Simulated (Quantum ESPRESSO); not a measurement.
# InP (F-43m): potentials for phonons, part 2 of 3

Wanted: the same phonon run on InP (F-43m) at several levels.

Quantum ESPRESSO 7.5; DFT LDA, scalar-relativistic, plane waves, PseudoDojo norm-conserving pseudopotentials.

So far. Step 2 (A first look): A gap of 0.48 eV opens on this mesh, so the crystal is taken as an insulator; the start stands at -1.4 GPa. Step 4 (Ground state): The cell stands at -0.001 GPa, close enough for phonons. The relaxed cell has a = 5.823 Å (conventional setting).

The database entry behind the starting cell differs from later determinations by our own check (0.1 to 0.3 % short, probably kX units), so it need not match the best structure at ambient conditions.

## Step 5: Linear response at Γ

At q = 0 one unit cell holds all displacements; symmetry groups them into irreducible representations that are solved one by one. The response to a field gives ε∞ and the Born charges, which polar modes need.

The input, ph.in:

```
phonons
&INPUTPH
  prefix = 'x'
  outdir = './tmp'
  fildyn = 'g.dyn'
  tr2_ph = 1.0d-18
  epsil  = .true.
/
0.000000000000 0.000000000000 0.000000000000
```

Command:

```sh
> OMP_NUM_THREADS=1 mpirun -n 16 ph.x -nk 16 -in ph.in > ph.out
```

Log:

```text
[banners, grids, parts of the stress and lines that vanish by symmetry left out]
[banner, memory and clock lines left out]
Program PHONON v.7.5

     ./tmp/x.save/

     IMPORTANT: XC functional enforced from input :
     Exchange-correlation= PW
                           (   1   4   0   0   0   0   0)
     Any further DFT definition will be discarded
     Please, verify this is what you really want

     G-vector sticks info

     Reading collected, re-writing distributed wavefunctions in ./tmp/

     Number and degeneracy of irreps per q-point
       N         xq(1)         xq(2)         xq(3)   N irreps
       1   0.000000000   0.000000000   0.000000000       2
        3   3

     Calculation of q =    0.0000000   0.0000000   0.0000000

     phonons

     bravais-lattice index     =            0
     lattice parameter (alat)  =       7.7805  a.u.
     unit-cell volume          =     333.0477 (a.u.)^3
     number of atoms/cell      =            2
     number of atomic types    =            2
     kinetic-energy cut-off    =      70.0000  Ry
     charge density cut-off    =     280.0000  Ry
     convergence threshold     =      1.0E-18
     beta                      =       0.7000
     number of iterations used =            4
     Exchange-correlation= PW
                           (   1   4   0   0   0   0   0)

     celldm(1)=    7.78049  celldm(2)=    0.00000  celldm(3)=    0.00000
     celldm(4)=    0.00000  celldm(5)=    0.00000  celldm(6)=    0.00000

     crystal axes: (cart. coord. in units of alat)
               a(1) = ( -0.7071  0.0000  0.7071 )
               a(2) = (  0.0000  0.7071  0.7071 )
               a(3) = ( -0.7071  0.7071  0.0000 )

     reciprocal axes: (cart. coord. in units 2 pi/alat)
               b(1) = ( -0.7071 -0.7071  0.7071 )
               b(2) = (  0.7071  0.7071  0.7071 )
               b(3) = ( -0.7071  0.7071 -0.7071 )

     Atoms inside the unit cell:

     Cartesian axes

     site n.  atom      mass           positions (alat units)
        1  In    114.8180   tau(    1) = (    0.00000    0.00000    0.00000  )
        2  P      30.9738   tau(    2) = (   -0.35355    0.35355    0.35355  )

     Computing dynamical matrix for
                    q = (   0.0000000   0.0000000   0.0000000 )

     25 Sym.Ops. (with q -> -q+G )

     G cutoff =  429.3511  (  26301 G-vectors)     FFT grid: ( 45, 45, 45)
     number of k points=    72
                       cart. coord. in units 2pi/alat
        k(    1) = (   0.0000000   0.0000000   0.0000000), wk =   0.0011574
        k(    2) = (  -0.0589256   0.0589256  -0.0589256), wk =   0.0092593
        k(    3) = (  -0.1178511   0.1178511  -0.1178511), wk =   0.0092593
        [... further k-points left out ...]

     PseudoPot. # 1 for In read from file:
     ./pseudo/In.upf
     Pseudo is Norm-conserving + core correction, Zval = 13.0
     Using radial grid of 1894 points,  6 beta functions with:
                l(1) =   0
                l(2) =   0
                l(3) =   1
                l(4) =   1
                l(5) =   2
                l(6) =   2

     PseudoPot. # 2 for P  read from file:
     ./pseudo/P.upf
     Pseudo is Norm-conserving + core correction, Zval =  5.0
     Using radial grid of 1298 points,  6 beta functions with:
                l(1) =   0
                l(2) =   0
                l(3) =   1
                l(4) =   1
                l(5) =   2
                l(6) =   2

     Mode symmetry, T_d (-43m)  point group:

     Electric field:
     Dielectric constant
     Born effective charges as d Force / d E

     Atomic displacements:
     There are    2 irreducible representations

     Representation     1      3 modes -  To be done

     Representation     2      3 modes -  To be done

     Alpha used in Ewald sum =   2.8000

     Electric Fields Calculation

      iter #   1   av.it.:   8.6
      thresh= 1.000E-02 alpha_mix =  0.700 |ddv_scf|^2 =  1.848E-07

      iter #   2   av.it.:  15.7
      thresh= 4.298E-05 alpha_mix =  0.700 |ddv_scf|^2 =  1.802E-08

      iter #   3   av.it.:  15.8
      thresh= 1.342E-05 alpha_mix =  0.700 |ddv_scf|^2 =  2.637E-10

      iter #   4   av.it.:  16.3
      thresh= 1.624E-06 alpha_mix =  0.700 |ddv_scf|^2 =  4.241E-11

      iter #   5   av.it.:  15.7
      thresh= 6.513E-07 alpha_mix =  0.700 |ddv_scf|^2 =  8.168E-13

      iter #   6   av.it.:  15.3
      thresh= 9.038E-08 alpha_mix =  0.700 |ddv_scf|^2 =  1.116E-14

      iter #   7   av.it.:  15.6
      thresh= 1.056E-08 alpha_mix =  0.700 |ddv_scf|^2 =  2.369E-16

      iter #   8   av.it.:  15.9
      thresh= 1.539E-09 alpha_mix =  0.700 |ddv_scf|^2 =  4.442E-19

     End of electric fields calculation

          Dielectric constant in cartesian axis

          (      13.173103638       0.000000000       0.000000000 )
          (       0.000000000      13.173103638      -0.000000000 )
          (       0.000000000      -0.000000000      13.173103638 )

          Effective charges (d Force / dE) in cartesian axis without acoustic sum rule applied (asr)

           atom    1  In    Mean Z*:        2.46920
      Ex  (        2.46920       -0.00000        0.00000 )
      Ey  (       -0.00000        2.46920        0.00000 )
      Ez  (       -0.00000        0.00000        2.46920 )
           atom    2  P     Mean Z*:       -2.49196
      Ex  (       -2.49196       -0.00000       -0.00000 )
      Ey  (       -0.00000       -2.49196        0.00000 )
      Ez  (       -0.00000        0.00000       -2.49196 )

          Effective charges Sum: Mean:       -0.02275
             -0.02275       -0.00000       -0.00000
             -0.00000       -0.02275        0.00000
             -0.00000        0.00000       -0.02275

          Effective charges (d Force / dE) in cartesian axis with asr applied:
           atom    1  In    Mean Z*:        2.48058
      E*x (        2.48058        0.00000        0.00000 )
      E*y (        0.00000        2.48058        0.00000 )
      E*z (       -0.00000        0.00000        2.48058 )
           atom    2  P     Mean Z*:       -2.48058
      E*x (       -2.48058       -0.00000       -0.00000 )
      E*y (       -0.00000       -2.48058       -0.00000 )
      E*z (        0.00000       -0.00000       -2.48058 )

     Representation #   1 modes #   1   2   3

     Self-consistent Calculation

      iter #   1   av.it.:   7.0
      thresh= 1.000E-02 alpha_mix =  0.700 |ddv_scf|^2 =  5.447E-08

      iter #   2   av.it.:  15.9
      thresh= 2.334E-05 alpha_mix =  0.700 |ddv_scf|^2 =  6.547E-09

      iter #   3   av.it.:  15.8
      thresh= 8.091E-06 alpha_mix =  0.700 |ddv_scf|^2 =  8.643E-11

      iter #   4   av.it.:  16.2
      thresh= 9.297E-07 alpha_mix =  0.700 |ddv_scf|^2 =  1.095E-11

      iter #   5   av.it.:  15.9
      thresh= 3.310E-07 alpha_mix =  0.700 |ddv_scf|^2 =  3.898E-14

      iter #   6   av.it.:  15.7
      thresh= 1.974E-08 alpha_mix =  0.700 |ddv_scf|^2 =  2.940E-16

[...]
End of self-consistent calculation

     Convergence has been achieved

     Representation #   2 modes #   4   5   6

     Self-consistent Calculation

[...]
iter #   3   av.it.:  16.1
      thresh= 7.662E-05 alpha_mix =  0.700 |ddv_scf|^2 =  4.239E-10

      iter #   4   av.it.:  16.2
      thresh= 2.059E-06 alpha_mix =  0.700 |ddv_scf|^2 =  7.946E-12

      iter #   5   av.it.:  15.4
      thresh= 2.819E-07 alpha_mix =  0.700 |ddv_scf|^2 =  7.437E-13

      iter #   6   av.it.:  16.0
      thresh= 8.624E-08 alpha_mix =  0.700 |ddv_scf|^2 =  3.708E-15

      iter #   7   av.it.:  15.5
      thresh= 6.089E-09 alpha_mix =  0.700 |ddv_scf|^2 =  1.097E-16

      iter #   8   av.it.:  16.0
      thresh= 1.048E-09 alpha_mix =  0.700 |ddv_scf|^2 =  1.702E-18

      iter #   9   av.it.:  15.7
      thresh= 1.305E-10 alpha_mix =  0.700 |ddv_scf|^2 =  6.954E-20

     End of self-consistent calculation

     Convergence has been achieved

     Number of q in the star =    1
     List of q in the star:
          1   0.000000000   0.000000000   0.000000000

          Dielectric constant in cartesian axis

          (      13.173103638       0.000000000       0.000000000 )
          (       0.000000000      13.173103638      -0.000000000 )
          (       0.000000000      -0.000000000      13.173103638 )

          Effective charges (d Force / dE) in cartesian axis without acoustic sum rule applied (asr)

           atom    1  In    Mean Z*:        2.46920
      Ex  (        2.46920       -0.00000        0.00000 )
      Ey  (       -0.00000        2.46920        0.00000 )
      Ez  (       -0.00000        0.00000        2.46920 )
           atom    2  P     Mean Z*:       -2.49196
      Ex  (       -2.49196       -0.00000       -0.00000 )
      Ey  (       -0.00000       -2.49196        0.00000 )
      Ez  (       -0.00000        0.00000       -2.49196 )

          Effective charges Sum: Mean:       -0.02275
             -0.02275       -0.00000       -0.00000
             -0.00000       -0.02275        0.00000
             -0.00000        0.00000       -0.02275

          Effective charges (d Force / dE) in cartesian axis with asr applied:
           atom    1  In    Mean Z*:        2.48058
      E*x (        2.48058        0.00000        0.00000 )
      E*y (        0.00000        2.48058        0.00000 )
      E*z (       -0.00000        0.00000        2.48058 )
           atom    2  P     Mean Z*:       -2.48058
      E*x (       -2.48058       -0.00000       -0.00000 )
      E*y (       -0.00000       -2.48058       -0.00000 )
      E*z (        0.00000       -0.00000       -2.48058 )

     Diagonalizing the dynamical matrix

     q = (    0.000000000   0.000000000   0.000000000 )

 **************************************************************************
     freq (    1) =      -0.018771 [THz] =      -0.626132 [cm-1]
     freq (    2) =      -0.018771 [THz] =      -0.626132 [cm-1]
     freq (    3) =      -0.018771 [THz] =      -0.626132 [cm-1]
     freq (    4) =       9.118926 [THz] =     304.174629 [cm-1]
     freq (    5) =       9.118926 [THz] =     304.174629 [cm-1]
     freq (    6) =       9.118926 [THz] =     304.174629 [cm-1]
 **************************************************************************

     Mode symmetry, T_d (-43m)  point group:

     freq (   1-   3) =         -0.6  [cm-1]   --> T_2  G_15 P_4   I+R
     freq (   4-   6) =        304.2  [cm-1]   --> T_2  G_15 P_4   I+R
```

Wall time 78 s (16 MPI ranks of Intel Xeon 6975P-C (Granite Rapids), shared host); 21 min of CPU time.

Read from the output:

- miss of the charge sum rule: 0.02276 e
- largest acoustic frequency at the zone centre before the sum rule: -0.63 cm⁻¹
- highest optical zone-centre mode (no LO-TO term): 304.2 cm⁻¹
- lowest optical zone-centre mode: 304.2 cm⁻¹
- mean high-frequency dielectric constant: 13.17
- largest Born charge in size (third of the trace): 2.492 e

Born charge (rows field, columns displacement), before the sum rule (e), principal values of the symmetric part by kind of site:

| atom | atoms with these values | low | middle | high | mean |
| --- | --- | --- | --- | --- | --- |
| In1 | 1 | 2.47 | 2.47 | 2.47 | 2.47 |
| P2 | 1 | -2.49 | -2.49 | -2.49 | -2.49 |

In full for P2:

```
-2.49  0.00  0.00
 0.00 -2.49  0.00
 0.00  0.00 -2.49
```

High-frequency dielectric tensor:

```
13.17  0.00  0.00
 0.00 13.17  0.00
 0.00  0.00 13.17
```

The acoustic modes at Γ come out as far as 0.6 cm⁻¹ from zero, where they should vanish, a small numerical error; the Born charges miss their sum rule by 0.023 e, which is fair.

## Step 6: Modes with the sum rule

A rigid shift of the crystal must cost nothing, but grids and finite bases break this; the acoustic sum rule is imposed before the matrix is diagonalised again. With Born charges the intensities follow, and the static dielectric tensor.

The input, dynmat.in:

```
&INPUT
  fildyn = 'g.dyn'
  asr    = 'simple'
  fileig = 'dynmat.eig'
  lperm  = .true.
/
```

Command:

```sh
> dynmat.x -in dynmat.in > dynmat.out
```

Log:

```text
[banner, memory and clock lines left out]
Program DYNMAT v.7.5

     Reading Dynamical Matrix from file g.dyn
     ...Force constants read
     ...epsilon and Z* read
     A direction for q was not specified:TO-LO splitting will be absent

     Polarizability (A^3 units)
     multiply by 0.197718 for Clausius-Mossotti correction
        47.808086    0.000000    0.000000
         0.000000   47.808086   -0.000000
         0.000000   -0.000000   47.808086

     IR activities are in (D/A)^2/amu units

# mode   [cm-1]    [THz]      IR
    1     -0.00   -0.0000    0.0000
    2      0.00    0.0000    0.0000
    3      0.00    0.0000    0.0000
    4    304.17    9.1189    5.8197
    5    304.17    9.1189    5.8197
    6    304.17    9.1189    5.8197

Electronic dielectric permittivity tensor (relative, adimensional)
        13.173104    0.000000    0.000000
         0.000000   13.173104   -0.000000
         0.000000   -0.000000   13.173104

 ... with zone-center polar mode contributions
        15.891438   -0.000000    0.000000
        -0.000000   15.891438   -0.000000
         0.000000   -0.000000   15.891438
```

It took 0.67 s on 1 thread.

This step gave:

- mean static dielectric constant: 15.89

Unit eigenvectors of the mass-weighted matrix after the sum rule; no LO-TO term. Modes at Γ, with each element's share of the kinetic energy:

| mode | frequency (cm⁻¹) | symmetry | In % | P % |
| --- | --- | --- | --- | --- |
| 1 | 0.0 | acoustic | 79 | 21 |
| 2 | 0.0 | acoustic | 79 | 21 |
| 3 | 0.0 | acoustic | 79 | 21 |
| 4 | 304.2 | T2 | 21 | 79 |
| 5 | 304.2 | T2 | 21 | 79 |
| 6 | 304.2 | T2 | 21 | 79 |

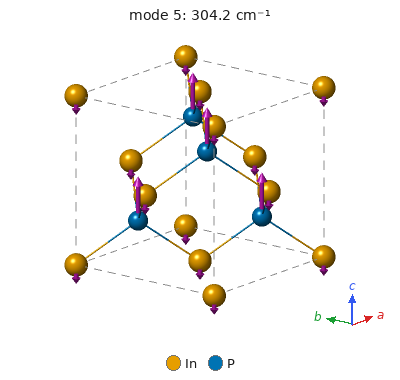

Displacement patterns of mode 5 at Γ; arrows are exaggerated. Bonds to atoms that aren't drawn are left out. Some periodic images of atoms are drawn too.

Degenerate modes summed, no LO-TO term. Lines of the infrared spectrum (strongest = 100):

| position (cm⁻¹) | lines merged | label | IR intensity, relative |
| --- | --- | --- | --- |
| 304 | 3 | T2 | 100 |

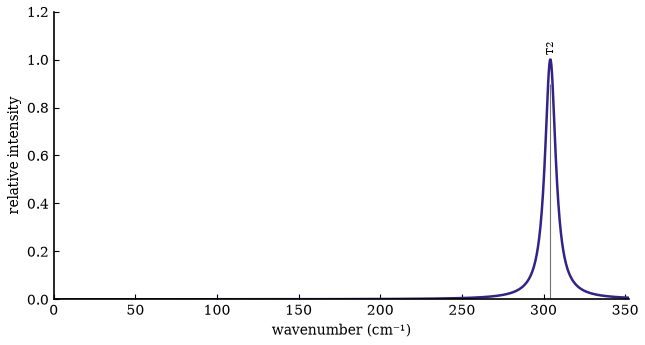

The infrared spectrum, broadened with Lorentzians of width 8 cm⁻¹; bars mark the lines.

Static dielectric tensor (ions relaxed, fixed cell):

```
15.89  0.00  0.00
 0.00 15.89  0.00
 0.00  0.00 15.89
```

The rule moves no optical mode by more than 0.1 cm⁻¹.

## Step 7: Modes along a direction of q (1 0 0)

A longitudinal polar mode sets up a macroscopic field that stiffens it; the term hangs on the direction from which q goes to zero.

The input, dynmat.in:

```
&INPUT
  fildyn = 'g.dyn'
  asr    = 'simple'
  fileig = 'dynmat.eig'
  q(1)   = 1.0
  q(2)   = 0.0
  q(3)   = 0.0
/
```

Command:

```sh
> dynmat.x -in dynmat.in > dynmat.out
```

Log:

```text
[banner, memory and clock lines left out]
Program DYNMAT v.7.5

     Reading Dynamical Matrix from file g.dyn
     ...Force constants read
     ...epsilon and Z* read

     Polarizability (A^3 units)
     multiply by 0.197718 for Clausius-Mossotti correction
        47.808086    0.000000    0.000000
         0.000000   47.808086   -0.000000
         0.000000   -0.000000   47.808086

     IR activities are in (D/A)^2/amu units

# mode   [cm-1]    [THz]      IR
    1     -0.00   -0.0000    0.0000
    2     -0.00   -0.0000    0.0000
    3      0.00    0.0000    0.0000
    4    304.17    9.1189    5.8197
    5    304.17    9.1189    5.8197
    6    334.09   10.0157    5.8197
```

Elapsed: 0.69 s, on 1 thread.

This step gave:

- highest mode moved by the LO-TO term: 334.1 cm⁻¹

Zone-centre frequencies as printed; negative means imaginary. Modes:

| mode | frequency (cm⁻¹) |
| --- | --- |
| 1 | 0 |
| 2 | 0 |
| 3 | 0 |
| 4 | 304.2 |
| 5 | 304.2 |
| 6 | 334.1 |

The field moves one mode, from 304 to 334 cm⁻¹; the others stay.

## Step 8: Relaxation, LDA, JTH PAW

Each level has its own equilibrium cell, and frequencies belong to that cell.

The potential files change with the level, under the same file names as before.

This step: DFT LDA, scalar-relativistic, plane waves, JTH PAW pseudopotentials (Quantum ESPRESSO 7.5).

The input, relax.in:

```
&CONTROL
  calculation   = 'vc-relax'
  prefix        = 'x'
  outdir        = './tmp'
  pseudo_dir    = './pseudo'
  tprnfor       = .true.
  tstress       = .true.
  forc_conv_thr = 2.0d-05
  etot_conv_thr = 1.0d-07
  nstep         = 40
/
&SYSTEM
  ibrav       = 0
  nat         = 2
  ntyp        = 2
  ecutwfc     = 40.0
  ecutrho     = 200.0
  occupations = 'fixed'
  nbnd        = 11
/
&ELECTRONS
  conv_thr         = 1.0d-11
  mixing_beta      = 0.7
  electron_maxstep = 100
/
&IONS
/
&CELL
  press_conv_thr = 0.2
/
ATOMIC_SPECIES
 In    114.8180  In.upf
 P      30.9738  P.upf
CELL_PARAMETERS angstrom
    -2.911342492    0.000000000    2.911342492
     0.000000000    2.911342492    2.911342492
    -2.911342492    2.911342492    0.000000000
ATOMIC_POSITIONS crystal
 In     0.000000000   0.000000000   0.000000000
 P      0.250000000   0.250000000   0.250000000
K_POINTS automatic
 12 12 12 0 0 0
```

Command:

```sh
> OMP_NUM_THREADS=1 mpirun -n 16 pw.x -nk 16 -in relax.in > relax.out
```

Log:

```text
[banners, grids, parts of the stress and lines that vanish by symmetry left out]
[banner, memory and clock lines left out]
Program PWSCF v.7.5

[...]
kinetic-energy cutoff     =      40.0000  Ry
     charge density cutoff     =     200.0000  Ry
     scf convergence threshold =      1.0E-11
[...]
energy convergence thresh.=      1.0E-07
     force convergence thresh. =      2.0E-05
     press convergence thresh. =      2.0E-01
     Exchange-correlation= SLA PW NOGX NOGC
                           (   1   4   0   0   0   0   0)
[...]
24 Sym. Ops. (no inversion) found
[...]
number of k points=    72
[...]
End of self-consistent calculation
[...]
highest occupied, lowest unoccupied level (ev):     6.7746    7.3451
!    total energy              =    -453.63353286 Ry
[...]
convergence has been achieved in  11 iterations
[...]
scf convergence threshold =      1.0E-13
[...]
press convergence thresh. =      2.0E-01
     Exchange-correlation= SLA PW NOGX NOGC
                           (   1   4   0   0   0   0   0)
[...]
24 Sym. Ops. (no inversion) found
[...]
number of k points=    72
[...]
c_bands:  1 eigenvalues not converged
     c_bands:  1 eigenvalues not converged
[...]
End of self-consistent calculation
[...]
highest occupied, lowest unoccupied level (ev):     6.8251    7.4167
!    total energy              =    -453.63350847 Ry
[...]
convergence has been achieved in  13 iterations
[...]
atom    1 type  1   force =     0.00000000   -0.00000000   -0.00000000
     atom    2 type  2   force =    -0.00000000    0.00000000    0.00000000
     Total force =     0.000000     Total SCF correction =     0.000000
[...]
total   stress  (Ry/bohr**3)                   (kbar)     P=       -0.14
[...]
XML data file, charge density, pseudopotentials, collected wavefunctions
```

Elapsed: 7.3 s, on 16 MPI ranks; 1.8 min of CPU time.

Relaxation path:

| step | energy less that of the first step (eV) | largest force (eV/Å) | pressure (GPa) | volume (Å³) |
| --- | --- | --- | --- | --- |
| 1 | 0.0000 | 0.0000 | -0.30 | 49.35 |
| 2 | -0.0001 | 0.0000 | -0.18 | 49.28 |
| 3 | -0.0002 | 0.0000 | -0.01 | 49.17 |
| 4 | -0.0002 | 0.0000 | 0.00 | 49.16 |
| 5 | 0.0003 | 0.0000 | -0.01 | 49.16 |

| conventional cell, symmetrised | before | after | change |
| --- | --- | --- | --- |
| a (Å) | 5.823 | 5.815 | -0.1 % |
| b (Å) | 5.823 | 5.815 | -0.1 % |
| c (Å) | 5.823 | 5.815 | -0.1 % |
| volume (Å³/atom) | 24.68 | 24.58 | -0.4 % |

The relaxed structure:

```
CELL_PARAMETERS angstrom
-2.90753 0.00000 2.90753
0.00000 2.90753 2.90753
-2.90753 2.90753 0.00000
ATOMIC_POSITIONS crystal
In 0.00000 0.00000 0.00000
P 0.25000 0.25000 0.25000
```

Numbers from this step:

```
volume per atom   : 24.58 Å³
pressure          : -0.01400 GPa
gap on the k-mesh : 0.5916 eV
```

The volume changes by -0.4 % from the cell with which this run began.

[end of part 2 of 3]

[Host names and launcher messages were left out of these logs when they were recorded.]

[Logs are printed without paths, hosts, clocks, repeated set-up lines and the standing remarks that a program may print on its own settings, such as how far it seeks lower states.]

[Hosts, paths, dates, database ids (printed as entryN), source tags and the programs' standing remarks are cut or masked in the printed files.]
